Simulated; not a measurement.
Run report: Li3LaBi2, single-point calculation

- system: Li3LaBi2 (6 atoms in the cell)
- method: DFT PBEsol, scalar-relativistic, plane waves, PAW, no spin polarisation

The structure derives from an entry of the Crystallography Open Database.

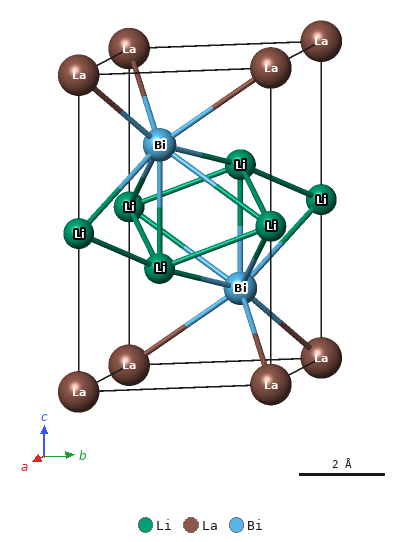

The structure (ball-and-stick view of the cell of the calculation, seen slightly off an axis). An atom can appear more than once, as a periodic image. Near neighbours in the periodic cell (some may lie outside the picture): Li has 4 Bi at 2.82 to 2.95 Å and 3 Li at 2.94 Å; Li has 6 Bi at 3.29 Å and 6 Li at 2.94 Å; La has 6 Bi at 3.34 Å; Bi has 3 La at 3.34 Å and 7 Li at 2.82 to 3.29 Å.

Summary:

| quantity | value |
| --- | --- |
| outcome | converged |
| space group (tolerance 0.01 Å) | P-3m1 (164) |
| electrons treated | 50 |
| free energy | −31258.8584 eV |
| Fermi energy | 8.193 eV |
| gap on the k-point mesh | 0.12 eV |
| pressure | −1.02 GPa |
| largest force (length of the vector) | 0.065 eV/Å |
| hardware | 8 threads of Arm Neoverse V2, 24 GiB of memory available, shared host |
| wall time | 1 s (CPU time 6.4 s) |
| peak memory | 0.64 GiB |

Remarks:

Spin–orbit coupling is left out, which matters for Bi.

Input:
```yaml
crystal:
  lattice:
    - [4.71661986, 0.0, 0.0]
    - [-2.35830993, 4.08471261, 0.0]
    - [0.0, 0.0, 7.56816002]
  atoms:
    - { symbol: Li, position: [0.3333333333, 0.6666666667, 0.646] }
    - { symbol: Li, position: [0.6666666667, 0.3333333333, 0.354] }
    - { symbol: Li, position: [0.0, 0.0, 0.5] }
    - { symbol: La, position: [0.0, 0.0, 0.0] }
    - { symbol: Bi, position: [0.3333333333, 0.6666666667, 0.25575] }
    - { symbol: Bi, position: [0.6666666667, 0.3333333333, 0.74425] }
basis:
  ecutwfc: 420
kpoints:
  mp_grid: { grid: [6, 6, 4] }
hamiltonian:
  xc: pbesol
scf:
  occupations: { method: gaussian, width: 0.1 }
output:
  forces: true
  stress: true
  eigenvalues: true
```

Command:
```bash
dft run input.yaml --threads 8 --pin off --max-ram 14336MiB --backend cpu --events-out ev --progress --plain --runs-dir out
```

Log:
```
Engine: dft, aarch64-unknown-linux-gnu
Pseudopotentials: kind: paw
Pseudopotential: Li, paw, valence charge 3, recommended cutoff 420 eV (normal), Li.paw
Pseudopotential: La, paw, valence charge 11, recommended cutoff 420 eV (normal), La.paw
Pseudopotential: Bi, paw, valence charge 15, recommended cutoff 420 eV (normal), Bi.paw
Functional definition: PBEsol
  exchange = pbesol_x
  correlation = pbesol_c
Crystal: 6 atoms, lattice volume = 145.808 Å³
Basis set: ecut = 420 eV, 2839 PW (Γ), exchange–correlation on 64×64×108 points (8 copies of the dense FFT grid, shifted against one another)
Bands: 31, of which v1, the nominal top of the filled ones, is band 25 counted from 1 (24 counted from 0)
Symmetry: 12 space group operations
Space group: P-3m1 (ITA 164), of the structure as read, at distance tolerance 5.3e-5 Å
k-points: 24 of 144
Non-local potential: Li, projectors of the file, l = 0: 3, l = 1: 2, l = 2: 1
Non-local potential: La, projectors of the file, l = 0: 3, l = 1: 2, l = 2: 2, l = 3: 3
Non-local potential: Bi, projectors of the file, l = 0: 2, l = 1: 2, l = 2: 2, l = 3: 2
PAW form: soft (Blöchl's): semilocal exchange-correlation on the pseudo side does not see the compensation charge
PAW frozen core: La, regenerated for the run's functional, and the local potential with it (the file was generated under x = pbe(κ = 0.804, μ = 0.2195149727645171), c = pbe(β = 0.06672455060314922))
PAW frozen core: Bi, regenerated for the run's functional, and the local potential with it (the file was generated under x = pbe(κ = 0.804, μ = 0.2195149727645171), c = pbe(β = 0.06672455060314922))
PAW one-centre angular grid: Li, 110 points (default); XC on 64 Gauss nodes
PAW one-centre angular grid: La, 590 points (default); XC on 64 Gauss nodes
PAW one-centre angular grid: Bi, 590 points (default); XC on 64 Gauss nodes
Initial density: superposition of atomic densities (neutral atoms: chi_scale 0, normalization atom), corrected by the library's trained network
Initial wavefunctions: pseudopotential atomic-orbital guess
Functional: x = pbesol(κ = 0.804, μ = 0.12345679012345678), c = pbesol(β = 0.046)
SCF iter   1: F=—  HF=-31258.861548 eV  |F-HF|=—  |Δ(HF+E_count)|=         —  Δρ=1.99e-3  dr2=8.47e-3  ethr=1.77e-3  ⟨swp⟩=6.5  Hψ=3400  notcnv=0
preconditioner: auto → Kerker (q_TF=auto, 2.283 Å⁻¹)  [metal: Δε(μ)=0.098 eV  Ē_g=5.421 eV  σ=0.100 eV  W_gap=0.48  n_scr=34 (ndim 8)  ℏωp=12.3 eV  f_vac=0.000  D(μ)=0.23/eV (n_scr^D=0)]
SCF iter   2: F=—  HF=-31258.859268 eV  |F-HF|=—  |Δ(HF+E_count)|=   2.28e-3  Δρ=1.11e-3  dr2=3.30e-3  ethr=1.69e-5  ⟨swp⟩=2.2  Hψ=1558  notcnv=0  defer=2
SCF iter   3: F=—  HF=-31258.858514 eV  |F-HF|=—  |Δ(HF+E_count)|=   7.54e-4  Δρ=3.51e-4  dr2=5.33e-4  ethr=6.60e-6  ⟨swp⟩=2.1  Hψ=1239  notcnv=0  defer=2
SCF iter   4: F=—  HF=-31258.858436 eV  |F-HF|=—  |Δ(HF+E_count)|=   7.76e-5  Δρ=1.04e-4  dr2=4.04e-5  ethr=1.07e-6  ⟨swp⟩=2.0  Hψ=850  notcnv=0  defer=2
SCF iter   5: F=—  HF=-31258.858415 eV  |F-HF|=—  |Δ(HF+E_count)|=   2.16e-5  Δρ=3.27e-5  dr2=3.47e-6  ethr=8.08e-8  ⟨swp⟩=2.1  Hψ=1068  notcnv=0  defer=2
SCF iter   6: F=—  HF=-31258.858414 eV  |F-HF|=—  |Δ(HF+E_count)|=   4.26e-7  Δρ=7.57e-6  dr2=1.63e-7  ethr=6.95e-9  ⟨swp⟩=2.0  Hψ=1135  notcnv=0  defer=2
SCF iter   7: F=-31258.858414 eV  HF=-31258.858414 eV  |F-HF|=4.25e-9  |Δ(HF+E_count)|=   1.07e-8  Δρ=1.86e-6  dr2=9.62e-9  ethr=2.00e-10  ⟨swp⟩=10.2  Hψ=3825  notcnv=0
SCF 1 converged in 7 iterations: F = -31258.858414 eV  dr2 = 9.62e-9
  greatest PAW one-centre occupation: 1.000 electrons in one spin orbital (limit 2), on the Li atom at site 1 (counted from 0), in its partial waves of l = 0
```

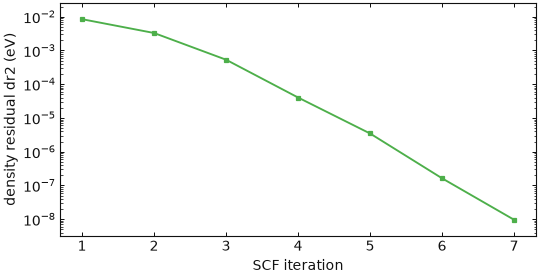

Convergence of the self-consistent field: density residual dr2 against the SCF iteration. The residual falls at every step.

```
SCF converged after 7 iterations
Free energy (F): -31258.858414 eV
Harris-Foulkes:  -31258.858414 eV  (|F-HF|=4.25e-9)
Internal energy: -31258.857359 eV  (E = F + TS)
E sigma→0 (E₀):  -31258.857887 eV
Entropy (-TS):   -0.001055 eV (-0.176 meV/atom)
Fermi energy:    8.192837 eV
--- Per-component energies (eV) ---
  E_band       = -536.106961
  E_kinetic    = 865.658284
  E_local      = -4011.297411  (includes V_loc(G=0)·N_el)
  E_nonlocal   = 1117.394972
  E_hartree    = 1322.425839
  E_xc         = -469.137540
  E_vxc        = -475.361198  (∫ρ·V_xc dr)
  E_paw        = -26409.279753  (= ΣΔE_a)
  E_vpaw       = -677.350434  (= ΣTr[D̂ρ^β])
  E_aug_tail   = -0.000881  (compensation charges beyond the density's cutoff)
  E_ewald      = -3674.969883
  E_core_change = 0.349014  (= ΣΔE_core)
  E_smearing   = -0.001055  (= −TS)
  E_closure    = 0.000000  (closes the sum)
  Σ components = -31258.858414   (vs F -31258.858414, Δ=0.00e0)
--- Forces (eV/Å), atoms counted from 1 ---
  atom   1  Li     0.00000000    -0.00000000    -0.01226701
  atom   2  Li     0.00000000     0.00000000     0.01226701
  atom   3  Li     0.00000000     0.00000000     0.00000000
  atom   4  La     0.00000000     0.00000000     0.00000000
  atom   5  Bi    -0.00000000     0.00000000    -0.06532347
  atom   6  Bi    -0.00000000    -0.00000000     0.06532347
  max |Σ_I F_I| component: 1.39e-17 eV/Å
--- Stress (GPa, compression-positive) ---
       -0.881924       0.000000       0.000000
        0.000000      -0.881924       0.000000
        0.000000       0.000000      -1.284989
  P = ⅓ Tr σ = -1.0163 GPa (-10.163 kbar)
--- Band table (eV; the first three rows and the last of 24) ---
  k-point 0: bands = ["-38.0988", "-37.4473", "-37.4453", "-24.8979", "-13.7513", "-13.7513", "-13.7476", "-13.7476", "-13.7253", "-13.7231", "-13.7152", "-13.7152", "-13.7129", "-13.7129", "-8.6962", "-8.5093", "-8.5093", "-2.6224", "-1.8411", "4.4318", "6.6613", "6.6613", "8.0513", "8.0513", "8.1595", "9.3425", "9.5675", "9.5675", "9.5706", "9.7131", "9.7131"]
  k-point 1: bands = ["-38.0988", "-37.4473", "-37.4453", "-24.8979", "-13.7539", "-13.7539", "-13.7449", "-13.7449", "-13.7253", "-13.7231", "-13.7157", "-13.7157", "-13.7125", "-13.7125", "-8.6968", "-8.5093", "-8.5093", "-2.5281", "-1.9682", "4.7978", "6.7413", "6.7413", "7.1430", "7.8654", "7.8654", "9.3748", "9.4413", "9.4413", "9.5058", "9.7505", "9.7505"]
  k-point 2: bands = ["-38.0988", "-37.4473", "-37.4453", "-24.8979", "-13.7555", "-13.7555", "-13.7433", "-13.7433", "-13.7252", "-13.7232", "-13.7160", "-13.7160", "-13.7122", "-13.7122", "-8.6974", "-8.5093", "-8.5093", "-2.3424", "-2.1857", "5.7100", "5.8616", "6.8469", "6.8469", "7.6679", "7.6679", "9.3134", "9.3423", "9.3423", "9.4944", "9.7642", "9.7642"]
  k-point 23: bands = ["-38.0986", "-37.4463", "-37.4463", "-24.8895", "-13.7532", "-13.7468", "-13.7468", "-13.7364", "-13.7203", "-13.7203", "-13.7125", "-13.7125", "-13.7123", "-13.7123", "-8.6526", "-8.6526", "-8.5972", "-1.9582", "-1.9582", "5.3380", "5.3380", "5.4664", "5.5065", "6.7824", "6.7824", "9.3712", "9.3712", "9.4894", "9.7354", "9.7893", "9.7893"]
```

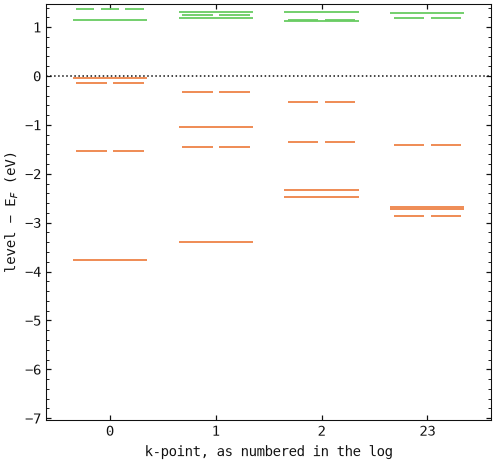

Kohn–Sham levels near the Fermi level (dotted) at the few k-points that the log prints; levels within 0.02 eV of each other stand side by side. Among these points the highest filled and lowest empty levels are 1.15 eV apart; the gap on the full mesh, 0.12 eV, has an edge at a point that isn't printed.
